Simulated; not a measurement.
**Run report: K2HgSbBr6, single-point calculation**

K2HgSbBr6 (Fm-3m, 10 atoms in the cell), computed with DFT r2SCAN, scalar-relativistic, plane waves, PAW, no spin polarisation.

The structure derives from a Materials Project entry.

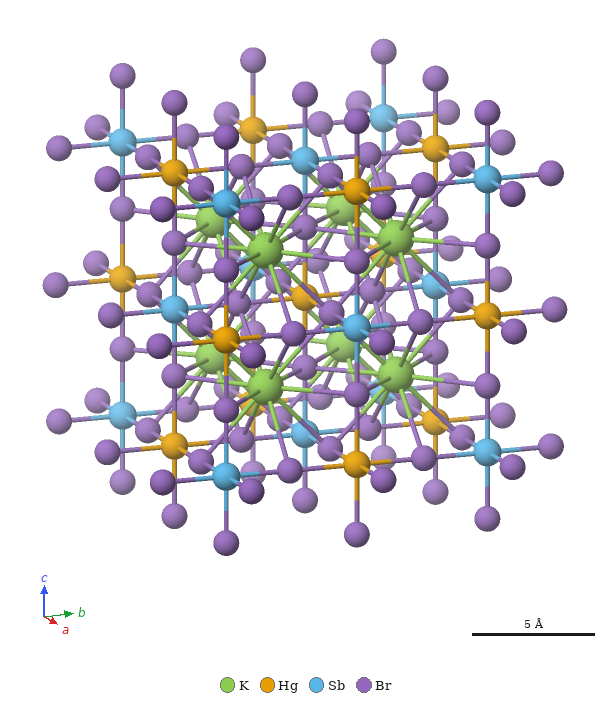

Fig. 1: The input geometry (ball-and-stick view of the cell 4 times as large as that of the calculation, set on its symmetry axes, seen slightly off an axis; bonded neighbours outside the cell are drawn too). An atom can appear more than once, as a periodic image.

**The input**
```yaml
crystal:
  lattice:
    - [0.0, 5.764178, 5.764178]
    - [5.764178, 0.0, 5.764178]
    - [5.764178, 5.764178, 0.0]
  atoms:
    - { symbol: K, position: [0.75, 0.75, 0.75] }
    - { symbol: K, position: [0.25, 0.25, 0.25] }
    - { symbol: Hg, position: [0.5, 0.5, 0.5] }
    - { symbol: Sb, position: [0.0, 0.0, 0.0] }
    - { symbol: Br, position: [0.756572, 0.243428, 0.243428] }
    - { symbol: Br, position: [0.243428, 0.243428, 0.756572] }
    - { symbol: Br, position: [0.243428, 0.756572, 0.756572] }
    - { symbol: Br, position: [0.243428, 0.756572, 0.243428] }
    - { symbol: Br, position: [0.756572, 0.243428, 0.756572] }
    - { symbol: Br, position: [0.756572, 0.756572, 0.243428] }
basis:
  ecutwfc: 500
  fft_grid_basis: typed
kpoints:
  mp_grid: { grid: [4, 4, 4] }
hamiltonian:
  xc: r2scan
  pseudopotentials: { kind: paw }
scf:
  occupations: { method: gaussian, width: 0.05 }
  n_extra_bands: 10
output:
  forces: true
  stress: false
  eigenvalues: true
  bader: false
  write_density: false
  volumetric_format: npy
  band_densities:
    - { e_range: [-0.25, 0.25] }
    - { e_range: [-1.2, 0.0] }
    - { e_range: [0.0, 1.2] }
    - { e_range: [-5.93, -3.94] }
    - { e_range: [-3.94, -1.97] }
    - { e_range: [-6.71, -6.27] }
    - { e_range: [-9.81, -9.59] }
  dos:
    e_range: [-30, 8]
    de: 0.02
    method: { smearing: { sigma: 0.03, scheme: gaussian } }
    projected: { site_lists: { Br: [Br], Hg: [Hg], K: [K], Sb: [Sb] } }
checkpoint:
  read: start.run
  write: ck
  compress: false
  write_wavefunctions: false
  write_every: 100000
```

Run on 2 threads of Arm Neoverse N1, 98 GiB of memory available, shared host.

Run as:
```bash
dft run input.yaml --threads 2 --pin off --max-ram 4096MiB --backend cpu --events-out ev --progress --plain --runs-dir out
```

**Output**
```
scf.n_extra_bands = 10 over 48 filled bands (N_el = 95.0): the run solves 58 bands
Engine: dft, aarch64-unknown-linux-gnu
Pseudopotentials: kind: paw
Pseudopotential: K, paw, valence charge 9, recommended cutoff 500 eV (meta_gga), K.paw
Pseudopotential: Hg, paw, valence charge 20, recommended cutoff 500 eV (meta_gga), Hg.paw
Pseudopotential: Sb, paw, valence charge 15, recommended cutoff 500 eV (meta_gga), Sb.paw
Pseudopotential: Br, paw, valence charge 7, recommended cutoff 500 eV (meta_gga), Br.paw
Functional definition: r2SCAN
  parameter k0 = 0.174
  parameter k1 = 0.065
  parameter a1 = 4.9479
  exchange = r2scan_x(k0 = k0, k1 = k1, a1 = a1)
  correlation = r2scan_c
Crystal: 10 atoms, lattice volume = 383.038 Å³
Basis set: ecut = 500 eV, 9721 PW (Γ), exchange–correlation on 240×240×240 points (64 copies of the dense FFT grid, shifted against one another)
Bands: 58, of which v1, the nominal top of the filled ones, is band 48 counted from 1 (47 counted from 0)
Symmetry: 48 space group operations
Space group: Fm-3m (ITA 225), of the structure as read, at distance tolerance 7.3e-5 Å
k-points: 8 of 64
Non-local potential: K, projectors of the file, l = 0: 3, l = 1: 2, l = 2: 2
Non-local potential: Hg, projectors of the file, l = 0: 3, l = 1: 2, l = 2: 2, l = 3: 1
Non-local potential: Sb, projectors of the file, l = 0: 2, l = 1: 2, l = 2: 2, l = 3: 2
Non-local potential: Br, projectors of the file, l = 0: 2, l = 1: 2, l = 2: 2
PAW form: soft (Blöchl's): semilocal exchange-correlation on the pseudo side does not see the compensation charge
PAW frozen core: K, regenerated for the run's functional (the file was generated under x = pbe(κ = 0.804, μ = 0.2195149727645171), c = pbe(β = 0.06672455060314922))
PAW frozen core: Hg, regenerated for the run's functional (the file was generated under x = pbe(κ = 0.804, μ = 0.2195149727645171), c = pbe(β = 0.06672455060314922))
PAW frozen core: Sb, regenerated for the run's functional (the file was generated under x = pbe(κ = 0.804, μ = 0.2195149727645171), c = pbe(β = 0.06672455060314922))
PAW frozen core: Br, regenerated for the run's functional (the file was generated under x = pbe(κ = 0.804, μ = 0.2195149727645171), c = pbe(β = 0.06672455060314922))
PAW one-centre angular grid: K, 302 points (default); XC on 160 Gauss nodes
PAW one-centre angular grid: Hg, 590 points (default); XC on 160 Gauss nodes
PAW one-centre angular grid: Sb, 590 points (default); XC on 160 Gauss nodes
PAW one-centre angular grid: Br, 302 points (default); XC on 160 Gauss nodes
Initial density: read from a saved state, or passed on in memory by an earlier SCF of this step, an earlier step, the calling program or the single point that the run made first
Stability of the state it starts from, as read at its close in the unpolarized treatment: not read negative (Ritz values of 1 − χ₀K, real part plus size of imaginary part, from 0.97 to 1.0, by its mixing steps under the symmetry group of the SCF that read it)
Initial wavefunctions: pseudopotential atomic-orbital guess
Functional: x = r2scan, c = r2scan; τ floored in thin density (d = 2e-4 eV/Å³)
iter 1 solved again at ethr=3.59e-7 eV; its pass at ethr=3.10e-3 eV (dr2=3.41e-4 eV) is discarded
SCF iter   1: F=—  HF=-40179.750427 eV  |F-HF|=—  |Δ(HF+E_count)|=         —  Δρ=3.07e-6  dr2=3.21e-8  dr2_τ=7.87e-9  ethr=3.59e-7  ⟨swp⟩=4.2  Hψ=3847  notcnv=0
eigensolver tolerance schedule: the retry pair's looser diagonalisation over-reported the residual by 10632.37 of it (diagonalisation noise at an unbounded share of the residual, at the tolerance the schedule requests for it); recorded, not acted on — ethr = c·dr2/N_el stays at c = 1.0e-1
preconditioner: auto → LDOS  [insulator: Δε(μ)=0.257 eV  Ē_g=11.965 eV  σ=0.050 eV  W_gap=0.61  n_scr=58 (ndim 8)  ℏωp=16.2 eV  f_vac=0.156  D(μ)=8.72/eV (n_scr^D=58)  ε∞_Penn≈2.8  β→1.0]
SCF iter   2: F=—  HF=-40179.749955 eV  |F-HF|=—  |Δ(HF+E_count)|=   4.73e-4  Δρ=1.82e-6  dr2=1.20e-8  dr2_τ=1.81e-9  ethr=3.37e-11  ⟨swp⟩=13.5  Hψ=2531  notcnv=0
SCF iter   3: F=-40179.749955 eV  HF=-40179.749955 eV  |F-HF|=5.82e-10  |Δ(HF+E_count)|=   3.04e-9  Δρ=6.00e-7  dr2=1.78e-9  dr2_τ=5.60e-11  ethr=1.26e-11  ⟨swp⟩=1.2  Hψ=1307  notcnv=0
SCF 1 converged in 3 iterations: F = -40179.749955 eV  dr2 = 1.78e-9
  greatest PAW one-centre occupation: 1.001 electrons in one spin orbital (limit 2), on the Hg atom at site 2 (counted from 0), in its partial waves of l = 0
SCF converged after 3 iterations
Free energy (F): -40179.749955 eV
Harris-Foulkes:  -40179.749955 eV  (|F-HF|=5.82e-10)
Internal energy: -40179.739055 eV  (E = F + TS)
E sigma→0 (E₀):  -40179.744505 eV
Entropy (-TS):   -0.010900 eV (-1.090 meV/atom)
Fermi energy:    3.243833 eV
--- Per-component energies (eV) ---
  E_band       = -1301.426558
  E_kinetic    = 2115.146891
  E_local      = -9523.663959  (includes V_loc(G=0)·N_el)
  E_nonlocal   = 881.251310
  E_hartree    = 3834.309546
  E_xc         = -2104.035193
  E_vxc        = -1449.106590  (∫ρ·V_xc dr)
  E_paw        = -29769.521075  (= ΣΔE_a)
  E_vpaw       = -1079.396768  (= ΣTr[D̂ρ^β])
  E_aug_tail   = 0.000367  (compensation charges beyond the density's cutoff)
  E_vtau       = 85.721321  (kinetic-family band-sum trace: ∫τ·v_τ [+ j·A + Jᵃ·Aᵃ] dr)
  E_ewald      = -5612.242519
  E_core_change = -0.984423  (= ΣΔE_core)
  E_smearing   = -0.010900  (= −TS)
  E_closure    = 0.000000  (closes the sum)
  Σ components = -40179.749955   (vs F -40179.749955, Δ=0.00e0)
--- Forces (eV/Å), atoms counted from 1 ---
  atom   1  K     -0.00000000     0.00000000    -0.00000000
  atom   2  K     -0.00000000     0.00000000    -0.00000000
  atom   3  Hg     0.00000000    -0.00000000     0.00000000
  atom   4  Sb     0.00000000    -0.00000000     0.00000000
  atom   5  Br    -0.03298158     0.00000000     0.00000000
  atom   6  Br     0.00000000    -0.00000000    -0.03298158
  atom   7  Br     0.03298158    -0.00000000     0.00000000
  atom   8  Br    -0.00000000    -0.03298158     0.00000000
  atom   9  Br     0.00000000     0.03298158     0.00000000
  atom  10  Br     0.00000000     0.00000000     0.03298158
  max |Σ_I F_I| component: 2.08e-17 eV/Å
--- Band table (eV; the first three rows and the last of 8) ---
  k-point 0: bands = ["-113.1385", "-61.0033", "-61.0033", "-61.0033", "-28.8480", "-28.8478", "-27.4685", "-27.4685", "-27.4606", "-27.4606", "-27.4606", "-12.5691", "-12.0705", "-12.0705", "-12.0705", "-11.9058", "-11.9058", "-11.5253", "-11.5253", "-11.5253", "-11.5227", "-11.5227", "-11.5227", "-6.5356", "-3.3044", "-3.3044", "-3.0636", "-3.0636", "-3.0636", "-1.7885", "-1.7885", "-1.7885", "-0.8053", "-0.1749", "-0.1749", "-0.1749", "0.7198", "0.7198", "0.7198", "0.7794", "0.7794", "0.7794", "0.9317", "0.9317", "1.2611", "1.2611", "1.2611", "5.0108", "5.0108", "5.0108", "5.0356", "6.1233", "7.3032", "8.2532", "8.2532", "8.9731", "8.9731", "8.9731"]
  k-point 1: bands = ["-113.1385", "-61.0033", "-61.0033", "-61.0033", "-28.8480", "-28.8479", "-27.4685", "-27.4685", "-27.4606", "-27.4606", "-27.4606", "-12.5312", "-12.1278", "-12.0622", "-12.0622", "-11.9184", "-11.9184", "-11.5232", "-11.5232", "-11.5208", "-11.5208", "-11.5196", "-11.5189", "-6.4575", "-3.3760", "-3.3760", "-3.0638", "-3.0612", "-3.0612", "-2.3284", "-1.4684", "-1.4684", "-0.2368", "-0.1363", "-0.1090", "-0.1090", "0.4769", "0.4769", "0.5994", "0.5994", "0.7879", "0.8279", "0.8279", "0.9197", "1.1507", "1.1507", "1.1787", "3.5252", "5.5950", "5.5950", "6.3364", "6.5872", "7.5815", "8.5001", "8.5001", "8.7747", "9.0604", "9.0604"]
  k-point 2: bands = ["-113.1385", "-61.0033", "-61.0033", "-61.0033", "-28.8479", "-28.8479", "-27.4685", "-27.4685", "-27.4606", "-27.4606", "-27.4606", "-12.4801", "-12.1973", "-12.0522", "-12.0522", "-11.9326", "-11.9326", "-11.5202", "-11.5202", "-11.5199", "-11.5199", "-11.5163", "-11.5137", "-6.3745", "-3.4358", "-3.4358", "-3.0664", "-3.0585", "-3.0585", "-2.6654", "-0.9334", "-0.9334", "-0.2982", "-0.2982", "-0.1834", "0.0581", "0.1238", "0.1238", "0.4190", "0.4190", "0.9176", "0.9602", "0.9602", "0.9913", "0.9913", "1.0349", "1.6113", "2.3748", "6.2536", "6.2536", "7.1833", "7.2775", "7.4949", "8.6627", "8.6627", "8.7232", "9.1351", "9.1541"]
  k-point 7: bands = ["-113.1385", "-61.0033", "-61.0033", "-61.0033", "-28.8479", "-28.8479", "-27.4685", "-27.4685", "-27.4606", "-27.4606", "-27.4606", "-12.4679", "-12.1450", "-12.0805", "-12.0805", "-11.9663", "-11.9220", "-11.5220", "-11.5220", "-11.5175", "-11.5175", "-11.5130", "-11.5088", "-6.3892", "-3.4034", "-3.1608", "-3.0604", "-3.0604", "-3.0550", "-2.2386", "-1.6198", "-1.6198", "-0.4713", "-0.1225", "-0.1225", "-0.0633", "0.3022", "0.3759", "0.3759", "0.6590", "0.6590", "0.6936", "0.7561", "0.7772", "1.0345", "1.0345", "2.3351", "3.4911", "5.5827", "5.5827", "6.6539", "7.9949", "7.9949", "8.2792", "8.5000", "9.4136", "9.4557", "9.4557"]
--- Band densities, each state counted as filled ---
  window                                       electrons  max residual (eV)  cut levels
  e_range: [-0.25, 0.25]                        1.312500             6.4e-5           0
  e_range: [-1.2, 0]                            1.531250             2.3e-6           0
  e_range: [0, 1.2]                             0.718750             1.0e-4           0
  e_range: [-5.93, -3.94]                       6.875000             2.1e-6           0
  e_range: [-3.94, -1.97]                      27.593750             2.1e-6           0
  e_range: [-6.71, -6.27]                      10.000000             1.4e-6           0
  e_range: [-9.81, -9.59]                       2.000000             1.2e-6           0
```

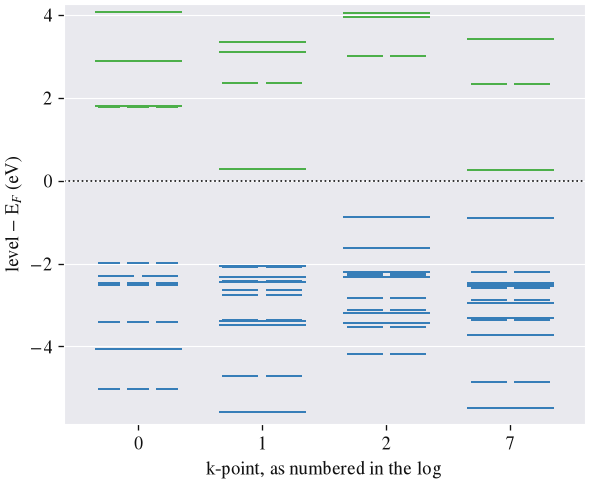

Fig. 2: Kohn–Sham levels near the Fermi level (dotted) at the few k-points that the log prints; levels within 0.02 eV of each other stand side by side. The system is metallic on the full mesh.

**Summary**

| quantity | value |
| --- | --- |
| outcome | converged |
| space group (tolerance 0.01 Å) | Fm-3m (225) |
| electrons treated | 95 |
| free energy | −40179.7500 eV |
| Fermi energy | 3.244 eV |
| gap on the k-point mesh | none (metallic) |
| largest force (length of the vector) | 0.033 eV/Å |
| wall time | 27 s (CPU time 52 s) |
| peak memory | 1.7 GiB |

**Notes**

Spin–orbit coupling is left out, which matters for Hg. The cell holds an odd number of electrons but the run has no spin polarisation, so a band is left half filled.
